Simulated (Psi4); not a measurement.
# CH3Cl (chloromethane): HF/3-21G

What is the energy change on altering one bond length of CH3Cl (chloromethane) at HF/3-21G? 

The calculation is run with Psi4 1.11.

2 further runs of the same task are left out: 2 set aside as unsound or not needed.

**Measured values to compare with.**

NIST CCCBDB quotes, for the gas: dipole moment 1.87 D.

The runs below are set against these values where they give the same quantity.

## 1. Starting point

The species is CH3Cl (5 atoms), meant as a singlet with charge 0. As SMILES, `CCl`. The coordinates come from a PBE0-D4/def2-TZVP relaxation.

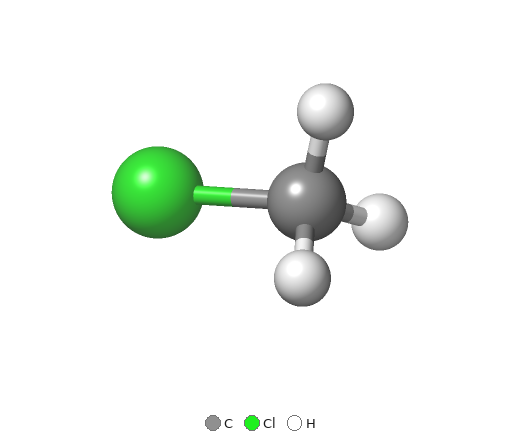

Viewed from a chosen angle; carbon grey, chlorine green, hydrogen white.

## 2. Energy and forces at HF/3-21G

The input, calc.py:

```python
import psi4

psi4.set_memory('1600 MB')
psi4.set_num_threads(1)
psi4.set_output_file('output.dat', False)

mol = psi4.geometry("""
0 1
C     -0.120900     0.010000     0.051300
Cl     1.469400    -0.290800    -0.672500
H     -0.284800    -0.715400     0.844700
H     -0.880000    -0.097100    -0.720100
H     -0.133800     1.019700     0.455100
units angstrom
symmetry c1
no_reorient
no_com
""")

options = {'basis': '3-21G', 'puream': True, 'e_convergence': 1e-09, 'd_convergence': 1e-08, 'scf_type': 'pk'}
psi4.set_options(options)

e_tot, wfn = psi4.gradient('hf', return_wfn=True)
psi4.oeprop(wfn, 'LOWDIN_CHARGES', 'MULLIKEN_CHARGES', 'QUADRUPOLE', title='HF')
print('gradient / Eh bohr^-1')
print(e_tot.np.round(6))
print(f'energy = {wfn.energy():.10f} Eh')
```

On the command line:

```bash
$ python calc.py
```

output.dat:

```text
[...]
  Running in c1 symmetry.
[...]
  Nuclear repulsion =   51.538287153676670
[...]
  Multiplicity = 1
[...]
  Nalpha       = 13
  Nbeta        = 13
[...]
    Number of basis functions: 28
[...]
   @RHF iter   1:  -496.66934318384102   -3.66641e-01   5.07076e-03 DIIS/ADIIS
[...]
   @RHF iter   9:  -496.68449152455804   -1.64846e-12   3.62896e-09 DIIS
[...]
    Orbital Energies [Eh]
    ---------------------
    Doubly Occupied:
       1A   -104.089514     2A    -11.240346     3A    -10.486867
       4A     -7.950885     5A     -7.946182     6A     -7.946182
       7A     -1.143558     8A     -0.919277     9A     -0.627488
      10A     -0.627456    11A     -0.540054    12A     -0.437099
      13A     -0.437093
[...]
  @RHF Final Energy:  -496.68449152455804
   => Energetics <=
    Nuclear Repulsion Energy =             51.5382871536766700
    One-Electron Energy =                -787.6615529047824111
    Two-Electron Energy =                 239.4387742265476504
    Total Energy =                       -496.6844915245580410
[...]
  -Total Gradient:
     Atom            X                  Y                   Z
    ------   -----------------  -----------------  -----------------
       1        0.047759106481    -0.009081559760    -0.021679140747
       2       -0.040216021188     0.007613877923     0.018302491651
       3       -0.001348574864    -0.005645940336     0.006219270467
       4       -0.006031346902    -0.000823495752    -0.006032308427
       5       -0.000163163529     0.007937117925     0.003189687058
[...]
 Multipole Moments:
 ------------------------------------------------------------------------------------
     Multipole            Electronic (a.u.)      Nuclear  (a.u.)        Total (a.u.)
 ------------------------------------------------------------------------------------
 L = 1.  Multiply by 2.5417464519 to convert [e a0] to [Debye]
 Dipole X            :        -44.2455395           43.3801750           -0.8653645
 Dipole Y            :          9.0008180           -8.8371153            0.1637028
 Dipole Z            :         20.3210074          -19.9271620            0.3938454
 Magnitude           :                                                    0.9647634
 L = 2.  Multiply by 1.3450342976 to convert [e a0^2] to [Debye ang]
 Quadrupole XX       :       -151.7088254          134.5092722          -17.1995532
 Quadrupole XY       :         25.8607116          -25.4210599            0.4396517
[...]
  Mulliken Charges: (a.u.)
   Center  Symbol    Alpha    Beta     Spin     Total
       1     C     3.38815  3.38815  0.00000 -0.77630
       2    CL     8.50782  8.50782  0.00000 -0.01564
       3     H     0.36800  0.36800  0.00000  0.26400
       4     H     0.36802  0.36802  0.00000  0.26397
       5     H     0.36801  0.36801  0.00000  0.26398
   Total alpha = 13.00000, Total beta = 13.00000, Total charge = -0.00000
  Lowdin Charges: (a.u.)
   Center  Symbol    Alpha    Beta     Spin     Total
       1     C     3.14649  3.14649  0.00000 -0.29298
[...]
```

The script printed:

```text
gradient / Eh bohr^-1
[[ 0.047759 -0.009082 -0.021679]
 [-0.040216  0.007614  0.018302]
 [-0.001349 -0.005646  0.006219]
 [-0.006031 -0.000823 -0.006032]
 [-0.000163  0.007937  0.00319 ]]
energy = -496.6844915246 Eh
```

Run time: 2 s. Hardware: 1 thread of Intel Xeon Platinum 8259CL at 2.50GHz (Skylake/Cascade Lake), shared host; peak memory 0.18 GiB.

## 3. The distorted shape

The input, ch3cl.dat:

```
memory 1.6 GB

molecule {
  C     -0.038947     0.372715    -0.345416
  Cl     1.551353     0.071915    -1.069216
  H     -0.284800    -0.715400     0.844700
  H     -0.798047     0.265615    -1.116816
  H     -0.051847     1.382415     0.058384
  symmetry c1
  no_reorient
  no_com
}

set reference rhf
set puream true
set e_convergence 1e-09
set d_convergence 1e-08
set scf_type pk

result, w = gradient("scf/3-21G", return_wfn=True)
oeprop(w, "LOWDIN_CHARGES", "MULLIKEN_CHARGES", "WIBERG_LOWDIN_INDICES")
```

On the command line:

```bash
$ psi4 ch3cl.dat ch3cl.out -n 1
```

ch3cl.out:

```text
[...]
  Running in c1 symmetry.
[...]
  Nuclear repulsion =   49.878094307413228
[...]
  Multiplicity = 1
[...]
  Nalpha       = 13
  Nbeta        = 13
[...]
    Number of basis functions: 28
[...]
   @RHF iter   1:  -496.57829837809106   -5.43895e-01   5.01714e-03 DIIS/ADIIS
[...]
   @RHF iter  10:  -496.59668657513004   -9.66338e-13   5.03976e-09 DIIS
[...]
    Orbital Energies [Eh]
    ---------------------
    Doubly Occupied:
       1A   -104.097299     2A    -11.285626     3A    -10.494699
       4A     -7.958692     5A     -7.953912     6A     -7.953896
       7A     -1.143811     8A     -0.896634     9A     -0.634258
      10A     -0.561607    11A     -0.520407    12A     -0.443530
      13A     -0.410610
[...]
  @RHF Final Energy:  -496.59668657513004
   => Energetics <=
    Nuclear Repulsion Energy =             49.8780943074132281
    One-Electron Energy =                -784.2395997063281357
    Two-Electron Energy =                 237.7648188237848785
    Total Energy =                       -496.5966865751300361
[...]
 Multipole Moments:
 ------------------------------------------------------------------------------------
     Multipole            Electronic (a.u.)      Nuclear  (a.u.)        Total (a.u.)
 ------------------------------------------------------------------------------------
 L = 1.  Multiply by 2.5417464519 to convert [e a0] to [Debye]
 Dipole X            :        -48.0295345           47.2518931           -0.7776414
 Dipole Y            :         -8.0436623            8.2986850            0.2550227
 Dipole Z            :         38.9206443          -38.6692767            0.2513676
 Magnitude           :                                                    0.8561241
[...]
  -Total Gradient:
     Atom            X                  Y                   Z
    ------   -----------------  -----------------  -----------------
       1        0.052384949454     0.044031916834    -0.075089498536
       2       -0.034582178247     0.008295093341     0.014078358671
       3       -0.013511653563    -0.072876295924     0.077830910368
       4       -0.004491285686     0.006775358496    -0.012094236571
       5        0.000200168049     0.013773927255    -0.004725533932
[...]
  Mulliken Charges: (a.u.)
   Center  Symbol    Alpha    Beta     Spin     Total
       1     C     3.32430  3.32430  0.00000 -0.64860
       2    CL     8.49641  8.49641  0.00000  0.00719
       3     H     0.44815  0.44815  0.00000  0.10371
       4     H     0.36557  0.36557  0.00000  0.26885
       5     H     0.36557  0.36557  0.00000  0.26886
   Total alpha = 13.00000, Total beta = 13.00000, Total charge =  0.00000
  Lowdin Charges: (a.u.)
   Center  Symbol    Alpha    Beta     Spin     Total
       1     C     3.13095  3.13095  0.00000 -0.26190
[...]
```

Wall time 2.2 s (1 thread of Intel Xeon Platinum 8259CL at 2.50GHz (Skylake/Cascade Lake), shared host); peak memory 0.18 GiB.

## 4. Results

Level: HF/3-21G.

| quantity | value |
| --- | --- |
| first shape: total energy | -496.68449 Eh |
| first shape: dipole moment | 2.45 D |
| first shape: HOMO energy | -11.89 eV |
| first shape: LUMO energy | 5.63 eV |
| first shape: HOMO–LUMO gap | 17.52 eV |
| first shape: largest force on an atom | 2.737 eV/Å |
| distorted shape: total energy | -496.59669 Eh |
| distorted shape: dipole moment | 2.18 D |
| distorted shape: HOMO energy | -11.17 eV |
| distorted shape: LUMO energy | 3.63 eV |
| distorted shape: HOMO–LUMO gap | 14.81 eV |
| distorted shape: largest force on an atom | 5.527 eV/Å |
| energy change with the C1–H3 bond stretched from 1.087 to 1.631 Å | 2.389 eV |

**Reading.** With the C1–H3 bond stretched from 1.087 to 1.631 Å the energy rises by 2.39 eV (55 kcal/mol). The first shape isn't relaxed at this level, so the change isn't measured from a minimum. The largest force (first shape) is 2.74 eV/Å: the shape isn't a stationary point for this species at this level. The measured dipole moment is 1.87 D (NIST CCCBDB); the computed value is 0.58 D (31 %) too high.
